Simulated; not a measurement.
## Formation energy and levels of the antisite Si_Ga in LiGaSi2O6 (C2/c)

Wanted: the transition levels of a antisite in LiGaSi2O6 (C2/c), from a cell of 80 host atoms with 1 Ga taken out and 1 Si put in.

Method: place-levels on PBEsol runs: charge-transition levels and formation energies with image-charge correction and potential alignment at the atomic sites; PAW set soft_1.

### Step 1. The structure

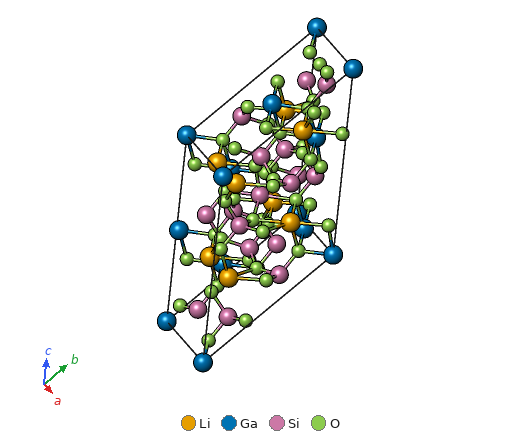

The starting structure, seen slightly off an axis (lithium orange, gallium blue, silicon pink, oxygen green). Bonds to atoms that aren't drawn are left out. Some periodic images of atoms are drawn too.

The cell holds 80 atoms: 8 Li, 7 Ga, 17 Si and 48 O. Cell: a = 10.100 Å, b = 9.196 Å, c = 12.877 Å, α = 51.2°, β = 64.3°, γ = 83.6°. It derives from LiGaSi2O6 (space group C2/c). Nearest the centre at fractional (0.667, 0.568, 0.433): Si15 at 0.00 Å, O63 at 1.90 Å, O60 at 1.91 Å, O40 at 1.99 Å, O35 at 2.00 Å, O43 at 2.10 Å, O45 at 2.11 Å, Li4 at 2.96 Å.

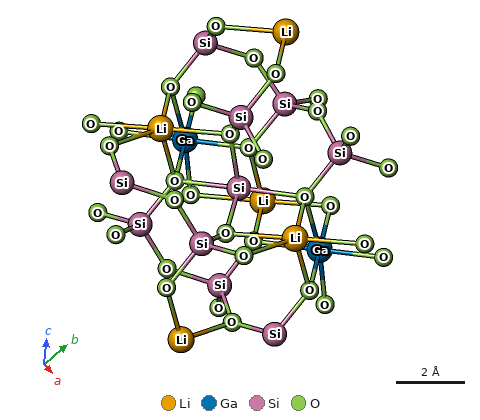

The atoms within 5 Å of the centre.

The host's dielectric constants go in as inputs: (3.13, 3.12, 3.16) for the electrons alone, principal values (7.80, 10.32, 10.46) with the ions, computed on the host (DFPT, PBEsol).

The cell's shortest repeat is 9.2 Å. The defect is built on the structure that the defect-free cell relaxes to from random displacements, which lies below the symmetric one at these k-points.

### Step 2. The runs of each charge state

A transition level is the Fermi level at which two charge states cost the same, so each charge needs its own total energy, at its own relaxed structure.

Each atom starts 0.05 Å or so off its site in a random direction. Forces are taken at one point at (¼, ¼, ¼). The cell holds 1 electron fewer than the neutral one, with a uniform background that keeps it neutral on the whole.

The sampling was tested on the host first: at the k-points planned (1x1x1 shifted 0.25 0.25 0.25) its energy lies 0.000 eV an atom from the dense-mesh value, under the bound of 0.02 eV set for this test; that bounds the host's error, not the defect's.

One state's input; the others differ in charge, spin, start and seed, and in occupations where the table says so.

File qp1.relax/input.yaml:

```yaml
crystal:
  lattice:
    - [-1.81695052, 8.60503561, 4.96531023]
    - [7.76223979, 0.0, 4.93058362]
    - [9.57919031, 8.60503561, -0.03472661]
  atoms:
    - { symbol: Li, position: [-0.00330459, 0.73776213, 0.25988092] }
    - { symbol: Li, position: [0.01004407, 0.75535164, 0.74652296] }
[... 1 atom line left out ...]
    - { symbol: Li, position: [0.49670719, 0.23774875, 0.75987299] }
[... 2 atom lines left out ...]
    - { symbol: Li, position: [0.48994564, 0.74464302, 0.25351464] }
[... 2 atom lines left out ...]
    - { symbol: Ga, position: [0.31728274, 0.41749391, 0.58284551] }
    - { symbol: Ga, position: [0.81728994, 0.91749613, 0.08283863] }
[... 3 atom lines left out ...]
    - { symbol: Si, position: [0.66724775, 0.56765978, 0.43261443] }
[... 3 atom lines left out ...]
    - { symbol: Si, position: [0.7697661, -0.02127764, 0.32012298] }
[... 4 atom lines left out ...]
    - { symbol: Si, position: [0.55827832, 0.16989761, 0.53213154] }
[... 2 atom lines left out ...]
    - { symbol: Si, position: [0.71779277, 0.51035857, 0.19173649] }
    - { symbol: Si, position: [0.73023631, 0.52128001, 0.67986698] }
    - { symbol: Si, position: [0.42982879, 0.81864407, 0.48023544] }
[... 1 atom line left out ...]
    - { symbol: Si, position: [0.94173203, 0.33010257, 0.46786754] }
[... 3 atom lines left out ...]
    - { symbol: O, position: [0.79956526, 0.83018747, 0.28422226] }
[... 4 atom lines left out ...]
    - { symbol: O, position: [0.51921597, 0.3226312, 0.56324679] }
[... 2 atom lines left out ...]
    - { symbol: O, position: [0.68652277, 0.65491899, 0.23102783] }
[... 1 atom line left out ...]
    - { symbol: O, position: [0.46558253, 0.6640035, 0.4504758] }
[... 14 atom lines left out ...]
    - { symbol: O, position: [0.63088292, 0.51415408, 0.6131003] }
[... 2 atom lines left out ...]
    - { symbol: O, position: [0.84233852, 0.47032415, 0.3946643] }
[... 3 atom lines left out ...]
    - { symbol: O, position: [0.59020637, 0.91705636, 0.43829086] }
[... 3 atom lines left out ...]
    - { symbol: O, position: [0.63397532, 0.28984183, 0.3504378] }
[... 8 atom lines left out ...]
    - { symbol: O, position: [0.86601406, 0.21016621, 0.64956351] }
  host:
    repeats: [1, 1, 1]
    atoms:
      - { symbol: Li, position: [-0.00330459, 0.73776213, 0.25988092] }
      - { symbol: Li, position: [0.01004407, 0.75535164, 0.74652296] }
      # ... 78 more atoms of the perfect host
total_charge: 1
basis:
  ecutwfc: 420
  xc_grid: 2
hamiltonian:
  xc: pbesol
  pseudopotentials: { kind: paw, paw: { folder: soft_1 }, xc_functional: pbe }
kpoints:
  mp_grid: { grid: [1, 1, 1], shift: [0.25, 0.25, 0.25] }
scf:
  occupations: { method: fixed }
  max_iter: 60
output:
  forces: true
  charged_corrections:
    epsilon: [3.13, 3.12, 3.16]
    static_epsilon: [[8.12, 0.0, 0.84], [0.0, 10.46, 0.0], [0.84, 0.0, 10.0]]
    defect_position: [0.667248, 0.56766, 0.432614]
relax:
  f_tol: 0.02
  max_steps: 80
  random_displacement: { amplitude: 0.05, seed: 9361 }
checkpoint:
  write: "../qp1.relax.run"
  compress: false
  write_wavefunctions: true
  write_every: 100000
```

Command:

```console
$ dft run input.yaml --threads 4 --pin off --max-ram 7536MiB --backend cpu --events-out ev --progress --plain --runs-dir out
```

The relaxed structure is kept and the sampling changed to a 2×2×2 shifted mesh.

The run of this state that the levels use, under PBEsol:

File qp1.point/input.yaml:

```yaml
crystal:
  checkpoint: "../qp1.relax.run"
  host: checkpoint
total_charge: 1
basis:
  ecutwfc: 420
  xc_grid: 2
hamiltonian:
  xc: pbesol
  pseudopotentials: { kind: paw, paw: { folder: soft_1 }, xc_functional: pbe }
kpoints:
  mp_grid: { grid: [2, 2, 2], shift: [0.5, 0.5, 0.5] }
scf:
  occupations: { method: fermi_dirac, width: 0.01 }
  max_iter: 60
output:
  forces: true
  eigenvalues: true
  charged_corrections:
    epsilon: [3.13, 3.12, 3.16]
    static_epsilon: [[8.12, 0.0, 0.84], [0.0, 10.46, 0.0], [0.84, 0.0, 10.0]]
    defect_position: [0.667248, 0.56766, 0.432614]
  eigenstates: { localisation: true }
  populations: true
  band_densities: [{ bands: [v1, v1] }, { bands: [c1, c1] }]
  write_density: true
  write_potential: true
  volumetric_format: npy
checkpoint:
  read: "../qp1.relax.run"
  write: "../qp1.point.run"
  compress: false
  write_wavefunctions: false
  write_every: 100000
```

Relaxations under PBEsol at one point at (¼, ¼, ¼); times on 4 threads of Arm Neoverse V1, shared host:

```
charge  moment (μB)  occupations    outcome  steps  largest displacement against the far atoms (Å)     time
     0            1        fixed  converged     10                                            0.19  4.1 min
    +1            0        fixed  converged      8                                            0.21  1.7 min
```

Single points under PBEsol at a 2×2×2 shifted mesh; times on 4 threads of Arm Neoverse V1, shared host:

```
charge  moment (μB)  occupations    outcome     time
     0            1  fermi-dirac  converged  3.7 min
    +1            0  fermi-dirac  converged     82 s
```

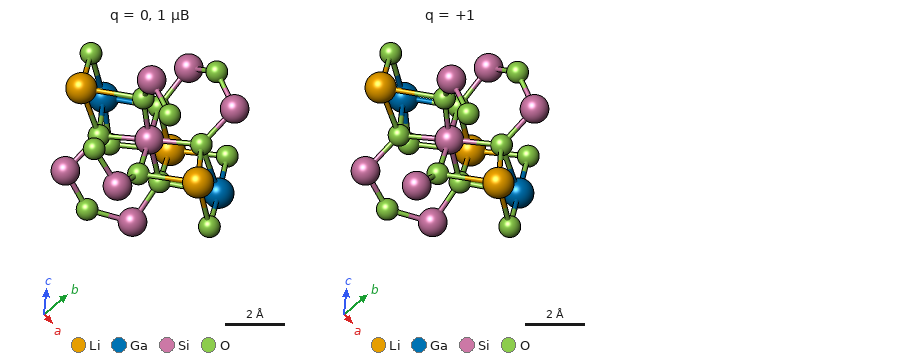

The structures near the centre after relaxation with PBEsol, by charge.

Distances (Å) from Si15 to the nearest atoms after relaxation with PBEsol:

```
charge  moment (μB)      1.      2.      3.      4.      5.      6.
     0            1  O 1.75  O 1.75  O 1.82  O 1.83  O 1.92  O 1.94
    +1            0  O 1.74  O 1.74  O 1.82  O 1.83  O 1.93  O 1.95
```

### Step 3. Levels against the band edges, PBEsol

A charged cell interacts with its images and the background, and its potential has another zero than the host's. place-levels removes the first by a point-charge model, screened by the static dielectric constant since the ions have relaxed around the charge, and the second by comparing potentials at atoms far from the defect.

The host is a run of the defect-free crystal in the same cutoffs, grids and k-points, so that basis and sampling errors cancel in part in the differences. Its band edges are searched through the zone by a band path, so the gap is smaller than, or equal to, that on the mesh. Chemical potentials are energies per atom of Ga (alpha-Ga (Cmce)) and Si (diamond), run with the same functional and cutoff.

File levels.point.yaml:

```yaml
host:
  run: host.point.run
states: [q0_M1.point.run, qp1.point.run]
geometry_from:
  q0_M1.point.run: q0_M1.relax.run
  qp1.point.run: qp1.relax.run
  host.point.run: host.relax.run
chemical_potentials:
  Ga:
    energy: -3743.205341
    dataset: <sha256 of the dataset>
  Si:
    energy: -621.49341
    dataset: <sha256 of the dataset>
epsilon: [3.13, 3.12, 3.16]
static_epsilon:
  - [8.12, 0.0, 0.84]
  - [0.0, 10.46, 0.0]
  - [0.84, 0.0, 10.0]
vertical:
  - { from: qp1.point.run, to: qp1.point_neutral.run }
```

Command:

```console
$ dft place-levels levels.point.yaml -- --threads 4 --pin off --max-ram 7536MiB
```

Numbers of over 12 decimals in the logs are rounded to 6 here.

The program printed:

```text
[... repeated set-up lines and file paths are left out, and long positions are rounded to six places ...]
(+1/0) 4.542 eV above the valence edge (+4.867 eV without the band-filling correction), in the conduction band
formation energy of charge +1: -3.765 eV with the Fermi level at the valence edge
formation energy of charge 0: +0.777 eV with the Fermi level at the valence edge
vertical +1 to 0: no energy, since no alignment is typed
  the change from vertical[0].from (qp1.point.run) to vertical[0].to (qp1.point_neutral.run): by its potential at epsilon [3.13, 3.12, 3.16] it stands at 0.215 0.091 0.986, with an rms radius of about 6.0 Å (3.7 3.3 3.4 Å across the planes of the cell's [...]
  edges by pbesol, gap 4.489 eV; the host is sampled to repeats of 20.20 Å
  the defect's cells are sampled to repeats of 20.20 Å, like sampling
  charge +1: -65402.7134 eV with its correction of +0.148 eV, at epsilon [[8.12, 0, 0.84], [0, 10.46, 0], [0.84, 0, 10]], aligned at sites: -0.0848 eV, mean over 41 atomic sites at or beyond 4.60 Å from the defect at [0.6672, 0.5677, 0.4326], with +0.000000 [...]
  charge 0: +0.000 eV for its dipole among its images, +0.000 omitted
  of states[1] (qp1.point.run): it parts from the run at its places by a charge that spreads by about 3.3 Å along one vector (1.2 Å or more is wide), by its potential at epsilon [3.13, 3.12, 3.16], taken for that of held ions (one typed too small widens it), [...]
  of states[0] (q0_M1.point.run): a band-filling correction moves a carrier to the host's band edge, which changes its energy by -0.326 eV; its displacements don't fall off away from the defect: farther atoms stand 0.025 Å off the host's places. [...]
  of vertical[0].from (qp1.point.run): its displacements don't fall off away from the defect: farther atoms stand 0.03 Å off the host's places. [...]
  of vertical[0].to (qp1.point_neutral.run): its displacements don't fall off away from the defect: farther atoms stand 0.03 Å off the host's places. [...]
```

It took 0.25 s on 4 threads of Arm Neoverse V1, shared host.

Levels between the charges placed, in eV above the valence top:

```
        gap (eV)  (+1/0)
PBEsol      4.49    4.54
```

Corrections by state:

```
charge  moment (μB)  image terms and alignment (eV)  band filling (eV)                                 ε used  over the lowest of its charge, as the program ranks them, band filling apart (eV)
    +1          0.0                           0.148                  -  principal values (7.80, 10.32, 10.46)                                                                              0.000
     0          1.0                           0.000             -0.326                                      -                                                                              0.000
```

The charged structures listed were also run neutral, and place-levels reads from each pair, by the potential or the spins, how wide the charge is by which they differ; that can be the carrier of either run.

```
charge  rms radius (Å)  spread where it is widest against the cell (Å)  wide from (Å)  reading
    +1             6.0                                            3.33           1.21     wide
```

The neutral runs of these pairs need not share the spin of the lowest neutral state, and very wide values only mean spread over the cell.

From the program's caveats on the states, each cut to its opening words:

- charge +1: it parts from the run at its places by a charge that spreads by about 3.3 Å along one vector (1.2 Å or more is wide), by its potential at epsilon [3.13, 3.12, [...]
- charge +1: its displacements don't fall off away from the defect: farther atoms stand 0.03 Å off the host's places
- charge 0 (1 μB): a band-filling correction moves a carrier to the host's band edge, which changes its energy by -0.326 eV
- charge 0 (1 μB): its displacements don't fall off away from the defect: farther atoms stand 0.025 Å off the host's places
- charge 0 (1 μB): its moments are held at its close (magnetization.spin_locking), by a field of 0.242 eV a Bohr magneton, and its energy and levels are of the state that this [...]

Chemical potentials of the elements' reference phases, run alike. Formation energy by charge state (elemental references; gap 4.49 eV):

```
charge  at valence top (eV)  at conduction bottom (eV)  correction included (eV)
    +1                -3.77                       0.72                      0.15
     0                 0.78                       0.78                     -0.33
```

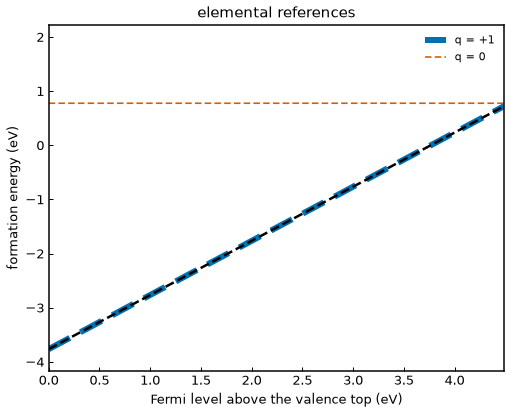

Formation energy against Fermi level; the thick line follows the lowest charge state.

The charge transition levels (eV, zero at the valence-band top of the host):

```
       conduction bottom  valence top
Si_Ga               4.49         0.00
```

```
        level  energy (eV)
Si_Ga  (+1/0)         4.54
```

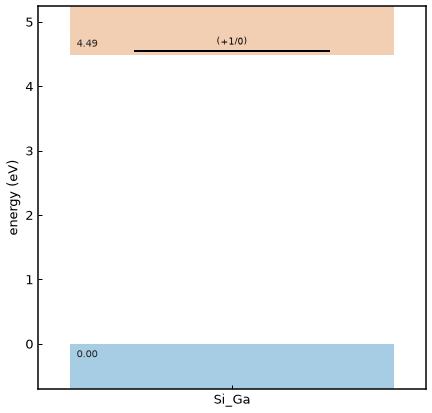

Charge transition levels. Shaded: valence and conduction bands.

### Step 4. The same at the relaxations' own k-points

The relaxations' own energies give the levels at their sampling, for comparison.

File levels.relax_mesh.yaml:

```yaml
host:
  run: host.relax.run
states: [q0_M1.relax.run, qp1.relax.run]
chemical_potentials:
  Ga:
    energy: -3743.205341
    dataset: <sha256 of the dataset>
  Si:
    energy: -621.49341
    dataset: <sha256 of the dataset>
```

Command:

```console
$ dft place-levels levels.relax_mesh.yaml -- --threads 4 --pin off --max-ram 7536MiB
```

The program printed:

```text
[...]
formation energy of charge +1: -3.763 eV with the Fermi level at the valence edge
formation energy of charge 0: +0.786 eV with the Fermi level at the valence edge
  edges by pbesol, gap 4.489 eV; the host is sampled to repeats of 10.10 Å
[... the lines on each state left out ...]
```

The job ended after 0.1 s (4 threads).

Levels between neighbouring charges, in eV above the valence top:

```
                        gap (eV)  (+1/0)
one point at (¼, ¼, ¼)      4.49    4.55
  a 2×2×2 shifted mesh      4.49    4.54
```

Going from one point at (¼, ¼, ¼) to a 2×2×2 shifted mesh moves formation energies against the elements by up to 0.01 eV; band-filling terms, which differ between samplings, are in these energies.

### Step 5. Summary of results

- gap of the host: 4.49 eV (PBEsol)
- level (plus 1/0): 4.54 eV above the valence top, past the conduction bottom (4.87 eV above the valence top without the band-filling term)
- lowest of the charges placed, just above the valence top (0.02 eV): +1
- lowest of the charges placed, just below the conduction bottom (0.02 eV): +1
- lowest formation energy at mid-gap of the charges run, elemental references: -1.52 eV

What this shows: Of the charges placed (0 and +1), +1 is the lowest from 0.02 eV above the valence top to 0.02 eV below the conduction bottom, a gap of 4.49 eV. Charges above +1 and below 0 were not placed, so these runs say nothing of levels that involve them. States placed: +1 at 0 μB; 0 at 1 μB. Other spin states or structures, where not listed, weren't placed. The program finds carriers beyond a band edge of the host and adds a band-filling term at charge 0 (-0.33 eV); steps to such a charge show no bound level, and a defect level inside a band would be read the same way. Going from one point at (¼, ¼, ¼) to a 2×2×2 shifted mesh moves formation energies against the elements by up to 0.01 eV; band-filling terms, which differ between samplings, are in these energies. Keep in mind: PBEsol makes the gap too small and tends to spread out bound carriers; where a gas molecule sets a chemical potential or the host's formation energy, its binding is uncorrected.

[Logs are printed without paths, hosts, clocks, repeated set-up lines and the standing remarks that a program may print on its own settings, such as how far it seeks lower states.]

[Hosts, paths, dates, database ids (printed as entryN), source tags and the programs' standing remarks are cut or masked in the printed files.]

[Where a table of states has a column of steps, it counts the stored structures, which are thinned; the runs took as many ionic steps or more.]

[A defect's name tells the site on which it was built; relaxed atoms can leave that site.]

[For some hosts the program warned that the k-mesh of the response run may be too coarse for force constants and the static dielectric constant; such warnings are not shown here.]
